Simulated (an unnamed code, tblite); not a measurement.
# F3H9MnN3−: spin-state energies by level

Aim: set other spin states of F3H9MnN3− against its sextet, on many levels of theory.

The runs use the unnamed code, Gaussian basis; as each input shows.

Plan: doublet, relaxed (GFN1-xTB, GFN2-xTB, PBE0-D4/def2-TZVPD, PBE-D4/def2-TZVPD, r2SCAN-D4/def2-TZVPD, B97M-V/def2-TZVPD, BHLYP-D4/def2-TZVPD, r2SCAN0-D4/def2-TZVPD, HSE06-D4/def2-TZVPD, PBE+10HF/def2-SVPD, PBE+15HF/def2-SVPD, PBE+40HF/def2-SVPD, HF/6-31G, B3LYP-D4/6-31G, MP2/def2-SVPD); quartet, relaxed (GFN1-xTB, GFN2-xTB, PBE0-D4/def2-TZVPD, PBE-D4/def2-TZVPD, r2SCAN-D4/def2-TZVPD, BHLYP-D4/def2-TZVPD, r2SCAN0-D4/def2-TZVPD, HSE06-D4/def2-TZVPD, ωB97X-V/def2-TZVPD, PBE+10HF/def2-SVPD, PBE+15HF/def2-SVPD, PBE+40HF/def2-SVPD, HF/6-31G, B3LYP-D4/6-31G, MP2/def2-SVPD); the sextet's energies come from earlier runs.

4 further runs of the same task are left out: 2 that didn't finish, 2 set aside as unsound or not needed.

## (1) The structure

The geometry is that of the sextet, from an earlier relaxation (B3LYP-D4/def2-SVPD).

16 atoms, charge -1, spin multiplicity 6.

Atoms are counted from 1 here; the program's logs count them from 0.

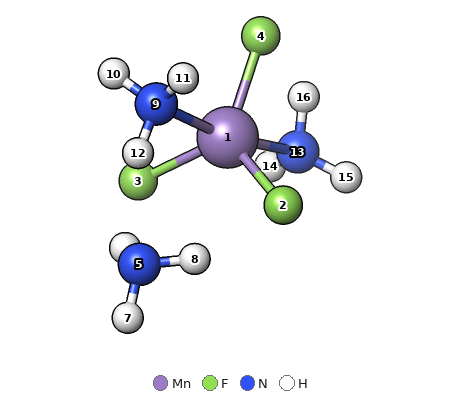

The structure; manganese light purple, fluorine green, nitrogen blue, hydrogen white; atoms are numbered from 1 in the order of the file.

No spin-orbit coupling is included. The ion is computed in the gas phase, without counter-ions or solvent.

## (2) Relaxing the doublet

The input, in.yaml:

```yaml
crystal:
  periodic: [false, false, false]
  atoms:
    - {symbol: Mn, position_ang: [0.630995, -0.367002, -0.004927]}
    - {symbol: F, position_ang: [-0.311234, -0.264134, 1.764916]}
    - {symbol: F, position_ang: [-0.594658, -0.275177, -1.602497]}
    - {symbol: F, position_ang: [2.631315, -0.660138, -0.197823]}
    - {symbol: N, position_ang: [-2.185621, 1.380149, 0.230783]}
    - {symbol: H, position_ang: [-1.930149, 0.835642, -0.603561]}
    - {symbol: H, position_ang: [-3.197366, 1.354339, 0.324627]}
    - {symbol: H, position_ang: [-1.780902, 0.841290, 1.008392]}
    - {symbol: N, position_ang: [0.735496, 1.961555, -0.081643]}
    - {symbol: H, position_ang: [1.051147, 2.282128, -0.992221]}
    - {symbol: H, position_ang: [1.302129, 2.390415, 0.643706]}
    - {symbol: H, position_ang: [-0.249297, 2.218102, 0.046383]}
    - {symbol: N, position_ang: [0.863196, -2.723338, -0.105197]}
    - {symbol: H, position_ang: [0.492320, -3.162510, -0.941308]}
    - {symbol: H, position_ang: [0.680771, -3.293229, 0.713892]}
    - {symbol: H, position_ang: [1.861860, -2.518112, -0.203514]}
basis:
  gaussian: {orbitals: def2-SVPD}
total_charge: -1
magnetization: {spin_polarized: true, initial_magnetization: 1}
hamiltonian: {xc: {name: B3LYP}, dispersion: d4}
scf: {lower_state_search: "off"}
output: {orbitals: {seedname: orbitals}}
relax: {f_tol: 0.02, max_steps: 100}
```

Run with:

```console
$ dft run in.yaml --threads 4 --pin off --events-out ev --progress --plain --max-ram 8704MiB
```

The log of the run:

```text
Functional definition: B3LYP
  name "B3LYP"
  cite "Stephens, Devlin, Chabalowski & Frisch, J. Phys. Chem. 98, 11623 (1994) doi:10.1021/j100096a001"
  cite "Becke, Phys. Rev. A 38, 3098 (1988) doi:10.1103/PhysRevA.38.3098"
  cite "Lee, Yang & Parr, Phys. Rev. B 37, 785 (1988) doi:10.1103/PhysRevB.37.785"
  cite "Vosko, Wilk & Nusair, Can. J. Phys. 58, 1200 (1980) doi:10.1139/p80-159"
  parameter a0 = 0.2
  parameter ax = 0.72
  parameter ac = 0.81
  exchange = (1 - a0 - ax)*slater_x + ax*b88_x + a0*exact_x
  correlation = (1 - ac)*vwn_rpa_c + ac*lyp_c
these checks for a lower state are left out or cut short: stability, starts, cluster_reference, orbital_swaps, neighbouring_geometries, increment
2480 factors; integrals over basis functions are off by at most 4.3e-4 eV
mean field evaluation 1: about -44070.1794 eV, gradient 5.4e1 eV
mean field evaluation 2: about -44052.1385 eV, gradient 8.8e1 eV
mean field evaluation 4: about -44080.9611 eV, gradient 4.2e0 eV
mean field evaluation 8: about -44081.0794 eV, gradient 2.4e-1 eV
mean field evaluation 16: about -44081.6439 eV, gradient 1.6e0 eV
mean field -44081.75055654 eV, -1619.9744532693 hartree, gradient 2.0e-6 eV, S^2 2.375259; 0 other end points of the search recorded, 0 dependent functions left out
the calculation of the forces begins
reference -44081.75089857 eV, -1619.9744658384 hartree; 42, 41 occupied and 193, 194 virtual orbitals, 2480 factors
relax step   1: F+E_penalty+E_count = -44082.25566395 eV  Δ(F+E_penalty+E_count) = +0.000e0 eV  max|allowed force component| = 4.500e-1 eV/Å  Δτ_max = 0.0000 Å  (102 SCF iters, accepted)
these checks for a lower state are left out or cut short: stability, starts, cluster_reference, orbital_swaps, neighbouring_geometries, increment
2480 factors; integrals over basis functions are off by at most 4.3e-4 eV
mean field evaluation 32: about -44081.8489 eV, gradient 4.3e-4 eV
mean field -44081.84885629 eV, -1619.9780657182 hartree, gradient 2.5e-6 eV, S^2 2.200757; 0 other end points of the search recorded, 0 dependent functions left out
the calculation of the forces begins
reference -44081.84919552 eV, -1619.9780781848 hartree; 42, 41 occupied and 193, 194 virtual orbitals, 2480 factors
relax step   2: F+E_penalty+E_count = -44082.36649759 eV  Δ(F+E_penalty+E_count) = -1.108e-1 eV  max|allowed force component| = 3.386e-1 eV/Å  Δτ_max = 0.1458 Å  (68 SCF iters, accepted)
these checks for a lower state are left out or cut short: stability, starts, cluster_reference, orbital_swaps, neighbouring_geometries, increment
2480 factors; integrals over basis functions are off by at most 4.3e-4 eV
mean field -44081.89248327 eV, -1619.9796689803 hartree, gradient 2.6e-6 eV, S^2 1.925786; 0 other end points of the search recorded, 0 dependent functions left out
the calculation of the forces begins
reference -44081.89281999 eV, -1619.9796813547 hartree; 42, 41 occupied and 193, 194 virtual orbitals, 2480 factors
relax step   3: F+E_penalty+E_count = -44082.42464597 eV  Δ(F+E_penalty+E_count) = -5.815e-2 eV  max|allowed force component| = 3.053e-1 eV/Å  Δτ_max = 0.1950 Å  (68 SCF iters, accepted)
these checks for a lower state are left out or cut short: stability, starts, cluster_reference, orbital_swaps, neighbouring_geometries, increment
2480 factors; integrals over basis functions are off by at most 4.3e-4 eV
mean field -44081.90415921 eV, -1619.9800980632 hartree, gradient 1.5e-6 eV, S^2 1.883172; 0 other end points of the search recorded, 0 dependent functions left out
the calculation of the forces begins
reference -44081.90449589 eV, -1619.9801104360 hartree; 42, 41 occupied and 193, 194 virtual orbitals, 2480 factors
relax step   4: F+E_penalty+E_count = -44082.43822674 eV  Δ(F+E_penalty+E_count) = -1.358e-2 eV  max|allowed force component| = 2.836e-1 eV/Å  Δτ_max = 0.1990 Å  (65 SCF iters, accepted)
these checks for a lower state are left out or cut short: stability, starts, cluster_reference, orbital_swaps, neighbouring_geometries, increment
2480 factors; integrals over basis functions are off by at most 4.3e-4 eV
mean field evaluation 64: about -44081.9220 eV, gradient 6.1e-3 eV
mean field -44081.92197798 eV, -1619.9807528907 hartree, gradient 3.5e-6 eV, S^2 1.841114; 0 other end points of the search recorded, 0 dependent functions left out
the calculation of the forces begins
reference -44081.92231386 eV, -1619.9807652343 hartree; 42, 41 occupied and 193, 194 virtual orbitals, 2480 factors
relax step   5: F+E_penalty+E_count = -44082.45832078 eV  Δ(F+E_penalty+E_count) = -2.009e-2 eV  max|allowed force component| = 1.078e-1 eV/Å  Δτ_max = 0.0514 Å  (62 SCF iters, accepted)
these checks for a lower state are left out or cut short: stability, starts, cluster_reference, orbital_swaps, neighbouring_geometries, increment
2480 factors; integrals over basis functions are off by at most 4.3e-4 eV
mean field -44081.93900119 eV, -1619.9813784824 hartree, gradient 4.7e-6 eV, S^2 1.812685; 0 other end points of the search recorded, 0 dependent functions left out
the calculation of the forces begins
reference -44081.93933540 eV, -1619.9813907645 hartree; 42, 41 occupied and 193, 194 virtual orbitals, 2480 factors
relax step   6: F+E_penalty+E_count = -44082.47571239 eV  Δ(F+E_penalty+E_count) = -1.739e-2 eV  max|allowed force component| = 1.496e-1 eV/Å  Δτ_max = 0.2000 Å  (66 SCF iters, accepted)
these checks for a lower state are left out or cut short: stability, starts, cluster_reference, orbital_swaps, neighbouring_geometries, increment
2480 factors; integrals over basis functions are off by at most 4.3e-4 eV
mean field -44081.94206015 eV, -1619.9814908971 hartree, gradient 7.0e-6 eV, S^2 1.800208; 0 other end points of the search recorded, 0 dependent functions left out
the calculation of the forces begins
reference -44081.94239375 eV, -1619.9815031566 hartree; 42, 41 occupied and 193, 194 virtual orbitals, 2480 factors
relax step   7: F+E_penalty+E_count = -44082.47847844 eV  Δ(F+E_penalty+E_count) = -2.766e-3 eV  max|allowed force component| = 7.197e-2 eV/Å  Δτ_max = 0.1095 Å  (60 SCF iters, accepted)
these checks for a lower state are left out or cut short: stability, starts, cluster_reference, orbital_swaps, neighbouring_geometries, increment
2480 factors; integrals over basis functions are off by at most 4.3e-4 eV
mean field evaluation 96: about -44081.9404 eV, gradient 1.9e-6 eV
mean field -44081.94044800 eV, -1619.9814316517 hartree, gradient 2.0e-6 eV, S^2 1.794999; 0 other end points of the search recorded, 0 dependent functions left out
the calculation of the forces begins
reference -44081.94078179 eV, -1619.9814439183 hartree; 42, 41 occupied and 193, 194 virtual orbitals, 2480 factors
relax step   8: F+E_penalty+E_count = -44082.47945718 eV  Δ(F+E_penalty+E_count) = -9.787e-4 eV  max|allowed force component| = 9.761e-2 eV/Å  Δτ_max = 0.0538 Å  (63 SCF iters, accepted)
these checks for a lower state are left out or cut short: stability, starts, cluster_reference, orbital_swaps, neighbouring_geometries, increment
2480 factors; integrals over basis functions are off by at most 4.3e-4 eV
mean field -44081.94133783 eV, -1619.9814643523 hartree, gradient 2.6e-6 eV, S^2 1.799543; 0 other end points of the search recorded, 0 dependent functions left out
the calculation of the forces begins
reference -44081.94167166 eV, -1619.9814766202 hartree; 42, 41 occupied and 193, 194 virtual orbitals, 2480 factors
relax step   9: F+E_penalty+E_count = -44082.47972743 eV  Δ(F+E_penalty+E_count) = -2.702e-4 eV  max|allowed force component| = 1.548e-1 eV/Å  Δτ_max = 0.0132 Å  (64 SCF iters, accepted)
these checks for a lower state are left out or cut short: stability, starts, cluster_reference, orbital_swaps, neighbouring_geometries, increment
2480 factors; integrals over basis functions are off by at most 4.3e-4 eV
mean field -44081.94493360 eV, -1619.9815964944 hartree, gradient 1.9e-6 eV, S^2 1.797744; 0 other end points of the search recorded, 0 dependent functions left out
the calculation of the forces begins
reference -44081.94526817 eV, -1619.9816087897 hartree; 42, 41 occupied and 193, 194 virtual orbitals, 2480 factors
relax step  10: F+E_penalty+E_count = -44082.48247969 eV  Δ(F+E_penalty+E_count) = -2.752e-3 eV  max|allowed force component| = 2.045e-2 eV/Å  Δτ_max = 0.0785 Å  (68 SCF iters, accepted)
these checks for a lower state are left out or cut short: stability, starts, cluster_reference, orbital_swaps, neighbouring_geometries, increment
2480 factors; integrals over basis functions are off by at most 4.3e-4 eV
mean field evaluation 128: about -44081.9435 eV, gradient 2.2e-6 eV
mean field -44081.94349363 eV, -1619.9815435765 hartree, gradient 2.2e-6 eV, S^2 1.787570; 0 other end points of the search recorded, 0 dependent functions left out
the calculation of the forces begins
reference -44081.94382945 eV, -1619.9815559175 hartree; 42, 41 occupied and 193, 194 virtual orbitals, 2480 factors
relax step  11: F+E_penalty+E_count = -44082.48084255 eV  Δ(F+E_penalty+E_count) = +1.637e-3 eV  max|allowed force component| = 2.638e-1 eV/Å  Δτ_max = 0.1296 Å  (73 SCF iters, rejected (line search))
these checks for a lower state are left out or cut short: stability, starts, cluster_reference, orbital_swaps, neighbouring_geometries, increment
2480 factors; integrals over basis functions are off by at most 4.3e-4 eV
mean field -44081.94430503 eV, -1619.9815733947 hartree, gradient 3.2e-6 eV, S^2 1.781249; 0 other end points of the search recorded, 0 dependent functions left out
the calculation of the forces begins
reference -44081.94464027 eV, -1619.9815857148 hartree; 42, 41 occupied and 193, 194 virtual orbitals, 2480 factors
relax step  12: F+E_penalty+E_count = -44082.48280441 eV  Δ(F+E_penalty+E_count) = -3.247e-4 eV  max|allowed force component| = 3.450e-2 eV/Å  Δτ_max = 0.0589 Å  (60 SCF iters, accepted)
these checks for a lower state are left out or cut short: stability, starts, cluster_reference, orbital_swaps, neighbouring_geometries, increment
2480 factors; integrals over basis functions are off by at most 4.3e-4 eV
mean field -44081.94487132 eV, -1619.9815942056 hartree, gradient 4.6e-6 eV, S^2 1.770772; 0 other end points of the search recorded, 0 dependent functions left out
the calculation of the forces begins
reference -44081.94520706 eV, -1619.9816065439 hartree; 42, 41 occupied and 193, 194 virtual orbitals, 2480 factors
relax step  13: F+E_penalty+E_count = -44082.48370938 eV  Δ(F+E_penalty+E_count) = -9.050e-4 eV  max|allowed force component| = 1.070e-1 eV/Å  Δτ_max = 0.0602 Å  (63 SCF iters, accepted)
these checks for a lower state are left out or cut short: stability, starts, cluster_reference, orbital_swaps, neighbouring_geometries, increment
2480 factors; integrals over basis functions are off by at most 4.3e-4 eV
mean field -44081.94605748 eV, -1619.9816377961 hartree, gradient 1.6e-6 eV, S^2 1.774380; 0 other end points of the search recorded, 0 dependent functions left out
the calculation of the forces begins
reference -44081.94639313 eV, -1619.9816501311 hartree; 42, 41 occupied and 193, 194 virtual orbitals, 2480 factors
relax step  14: F+E_penalty+E_count = -44082.48446040 eV  Δ(F+E_penalty+E_count) = -7.510e-4 eV  max|allowed force component| = 6.880e-2 eV/Å  Δτ_max = 0.0151 Å  (65 SCF iters, accepted)
these checks for a lower state are left out or cut short: stability, starts, cluster_reference, orbital_swaps, neighbouring_geometries, increment
2480 factors; integrals over basis functions are off by at most 4.3e-4 eV
mean field evaluation 160: about -44081.9469 eV, gradient 1.1e-3 eV
mean field -44081.94693171 eV, -1619.9816699237 hartree, gradient 2.1e-6 eV, S^2 1.767186; 0 other end points of the search recorded, 0 dependent functions left out
the calculation of the forces begins
reference -44081.94726751 eV, -1619.9816822640 hartree; 42, 41 occupied and 193, 194 virtual orbitals, 2480 factors
relax step  15: F+E_penalty+E_count = -44082.48540371 eV  Δ(F+E_penalty+E_count) = -9.433e-4 eV  max|allowed force component| = 1.652e-2 eV/Å  Δτ_max = 0.0310 Å  (65 SCF iters, accepted)
these checks for a lower state are left out or cut short: stability, starts, cluster_reference, orbital_swaps, neighbouring_geometries, increment
2480 factors; integrals over basis functions are off by at most 4.3e-4 eV
mean field -44081.94696076 eV, -1619.9816709913 hartree, gradient 2.8e-6 eV, S^2 1.754188; 0 other end points of the search recorded, 0 dependent functions left out
the calculation of the forces begins
reference -44081.94729701 eV, -1619.9816833481 hartree; 42, 41 occupied and 193, 194 virtual orbitals, 2480 factors
relax step  16: F+E_penalty+E_count = -44082.48599471 eV  Δ(F+E_penalty+E_count) = -5.910e-4 eV  max|allowed force component| = 4.643e-2 eV/Å  Δτ_max = 0.0581 Å  (66 SCF iters, accepted)
these checks for a lower state are left out or cut short: stability, starts, cluster_reference, orbital_swaps, neighbouring_geometries, increment
2480 factors; integrals over basis functions are off by at most 4.3e-4 eV
mean field -44081.94725031 eV, -1619.9816816320 hartree, gradient 2.8e-6 eV, S^2 1.750447; 0 other end points of the search recorded, 0 dependent functions left out
the calculation of the forces begins
reference -44081.94758661 eV, -1619.9816939905 hartree; 42, 41 occupied and 193, 194 virtual orbitals, 2480 factors
relax step  17: F+E_penalty+E_count = -44082.48619343 eV  Δ(F+E_penalty+E_count) = -1.987e-4 eV  max|allowed force component| = 3.135e-2 eV/Å  Δτ_max = 0.0222 Å  (66 SCF iters, accepted)
these checks for a lower state are left out or cut short: stability, starts, cluster_reference, orbital_swaps, neighbouring_geometries, increment
2480 factors; integrals over basis functions are off by at most 4.3e-4 eV
mean field -44081.94733460 eV, -1619.9816847296 hartree, gradient 1.5e-6 eV, S^2 1.748412; 0 other end points of the search recorded, 0 dependent functions left out
the calculation of the forces begins
reference -44081.94767090 eV, -1619.9816970882 hartree; 42, 41 occupied and 193, 194 virtual orbitals, 2480 factors
relax step  18: F+E_penalty+E_count = -44082.48630270 eV  Δ(F+E_penalty+E_count) = -1.093e-4 eV  max|allowed force component| = 1.114e-2 eV/Å  Δτ_max = 0.0168 Å  (65 SCF iters, accepted)
Total energy: -44082.48663899 eV, -1620.0015038003 hartree
Atom 0 at     0.851838    -0.302840     0.005501 Å, force    -0.000141     0.011136    -0.005501 eV/Å
Atom 1 at    -0.206752    -0.366380     1.689445 Å, force    -0.001046    -0.004470     0.003120 eV/Å
Atom 2 at    -0.545258    -0.535517    -1.451129 Å, force     0.007801    -0.004838     0.003056 eV/Å
Atom 3 at     2.689718    -0.249547    -0.675649 Å, force     0.000504    -0.003773    -0.002597 eV/Å
Atom 4 at    -2.138047     1.214035     0.155900 Å, force     0.001474     0.005306     0.002961 eV/Å
Atom 5 at    -1.846161     0.605961    -0.623296 Å, force     0.002079    -0.001450    -0.002680 eV/Å
Atom 6 at    -3.150838     1.169533     0.230068 Å, force    -0.003900    -0.001575     0.001393 eV/Å
Atom 7 at    -1.736604     0.733353     0.971202 Å, force    -0.002173    -0.000310    -0.000233 eV/Å
Atom 8 at     0.766961     1.799457    -0.010715 Å, force     0.003284     0.004172    -0.006851 eV/Å
Atom 9 at     1.327734     2.150623    -0.783590 Å, force    -0.003944    -0.002503     0.004057 eV/Å
Atom 10 at     1.121528     2.192208     0.857855 Å, force    -0.005605    -0.001672    -0.000411 eV/Å
Atom 11 at    -0.218211     2.068854    -0.111938 Å, force     0.005959    -0.001028     0.003676 eV/Å
Atom 12 at     0.822158    -2.394952    -0.027022 Å, force    -0.004522     0.001890    -0.001714 eV/Å
Atom 13 at     0.150361    -2.460027    -0.794498 Å, force     0.002771    -0.003046     0.003302 eV/Å
Atom 14 at     0.417201    -2.763509     0.830221 Å, force    -0.001328     0.000844    -0.001003 eV/Å
Atom 15 at     1.694373    -2.861274    -0.262348 Å, force    -0.001213     0.001317    -0.000576 eV/Å
Dipole moment:    -0.096028    -0.079694     0.219191 e Å
Checks for a lower state left out: stability, starts, cluster_reference, orbital_swaps, neighbouring_geometries, increment
```

Wall time 3.8 min (4 threads of Intel Xeon Platinum 8488C, shared host); peak memory 1.4 GiB.

The steps of the relaxation: (the energy doesn't fall at every step)

| step | energy from step 1 (eV) | largest force component (eV/Å) |
| --- | --- | --- |
| 1 | 0.0000 | 0.4500 |
| 2 | -0.1108 | 0.3386 |
| 3 | -0.1690 | 0.3053 |
| 4 | -0.1826 | 0.2836 |
| 5 | -0.2027 | 0.1078 |
| 6 | -0.2200 | 0.1496 |
| 7 | -0.2228 | 0.0720 |
| 8 | -0.2238 | 0.0976 |
| 9 | -0.2241 | 0.1548 |
| 10 | -0.2268 | 0.0205 |
| 11 | -0.2252 | 0.2638 |
| 12 | -0.2271 | 0.0345 |
| 13 | -0.2280 | 0.1070 |
| 14 | -0.2288 | 0.0688 |
| 15 | -0.2297 | 0.0165 |
| 16 | -0.2303 | 0.0464 |
| 17 | -0.2305 | 0.0314 |
| 18 | -0.2306 | 0.0111 |

The force was under the threshold of 0.02 eV/Å already at step 15, but the program went on to step 18.

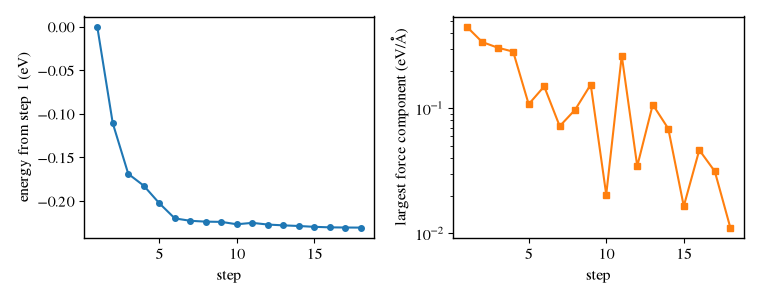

Energy and force, step by step.

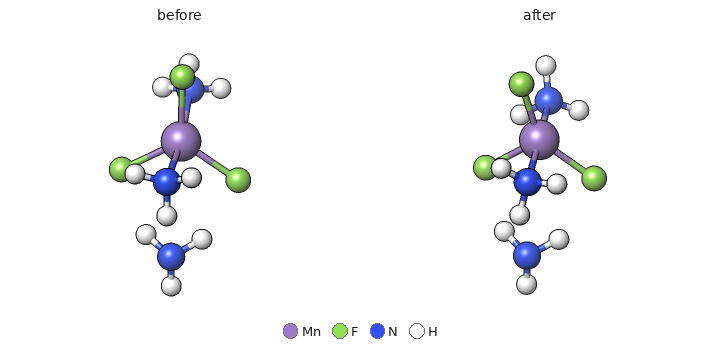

The geometry before (left) and after (right).

Distances of close pairs at the start and the end, largest changes first:

| bond | before (Å) | after (Å) | change (Å) |
| --- | --- | --- | --- |
| Mn1–N13 | 2.370 | 2.093 | -0.277 |
| Mn1–N9 | 2.332 | 2.104 | -0.228 |
| Mn1–F4 | 2.031 | 1.961 | -0.070 |
| Mn1–F2 | 2.008 | 1.990 | -0.018 |
| Mn1–F3 | 2.016 | 2.032 | +0.016 |
| N13–H16 | 1.024 | 1.017 | -0.008 |
| N13–H14 | 1.015 | 1.022 | +0.007 |
| N13–H15 | 1.014 | 1.017 | +0.003 |

## (3) Doublet, first pass, PBE-D4/def2-SVP

start.molden holds the orbitals of an earlier run on this state, given as this run's starting guess.

The input, in.yaml:

```yaml
crystal:
  periodic: [false, false, false]
  atoms:
    - {symbol: Mn, position_ang: [0.851838, -0.302840, 0.005501]}
    - {symbol: F, position_ang: [-0.206752, -0.366380, 1.689445]}
    - {symbol: F, position_ang: [-0.545258, -0.535517, -1.451129]}
    - {symbol: F, position_ang: [2.689718, -0.249547, -0.675649]}
    - {symbol: N, position_ang: [-2.138047, 1.214035, 0.155900]}
    - {symbol: H, position_ang: [-1.846161, 0.605961, -0.623296]}
    - {symbol: H, position_ang: [-3.150838, 1.169533, 0.230068]}
    - {symbol: H, position_ang: [-1.736604, 0.733353, 0.971202]}
    - {symbol: N, position_ang: [0.766961, 1.799457, -0.010715]}
    - {symbol: H, position_ang: [1.327734, 2.150623, -0.783590]}
    - {symbol: H, position_ang: [1.121528, 2.192208, 0.857855]}
    - {symbol: H, position_ang: [-0.218211, 2.068854, -0.111938]}
    - {symbol: N, position_ang: [0.822158, -2.394952, -0.027022]}
    - {symbol: H, position_ang: [0.150361, -2.460027, -0.794498]}
    - {symbol: H, position_ang: [0.417201, -2.763509, 0.830221]}
    - {symbol: H, position_ang: [1.694373, -2.861274, -0.262348]}
basis:
  gaussian: {orbitals: def2-SVP, initial_orbitals: start.molden}
total_charge: -1
magnetization: {spin_polarized: true, initial_magnetization: 1}
hamiltonian: {xc: pbe, dispersion: d4}
output: {orbitals: {seedname: orbitals}}
```

Launched as before.

The log of the run, shortened:

```text
Functional definition: PBE
  name "PBE"
  cite "Perdew, Burke & Ernzerhof, Phys. Rev. Lett. 77, 3865 (1996) doi:10.1103/PhysRevLett.77.3865"
  parent pbe
[...]
1909 factors; their error is unknown
[...]
mean field -44057.74411087 eV, -1619.0922326631 hartree, gradient 5.2e-6 eV, S^2 1.792238; 11 other end points of the search recorded, 0 dependent functions left out
reference -44057.74419674 eV, -1619.0922358186 hartree; 42, 41 occupied and 118, 119 virtual orbitals, 1909 factors
Total energy: -44058.08508105 eV, -1619.1047630861 hartree
```

It took 52 s on 4 threads of Intel Xeon Platinum 8488C, shared host.

From the report: HOMO 3.50 eV, LUMO 3.70 eV (over both spins); ⟨S²⟩ 1.792 (pure: 0.75); the next solution that the search met lies 0.016 eV higher. Doubts: spin contamination, highest occupied level lies above zero.

## (4) Doublet, GFN1-xTB

Tight binding, by tblite at 300 K electronic temperature and without a spin-polarisation term:

```python
tblite.interface.Calculator('GFN1-xTB', numbers, positions, charge=-1, uhf=1).singlepoint()
```

Energy -886.4090 eV.

(Continued in part 2 of 4.)
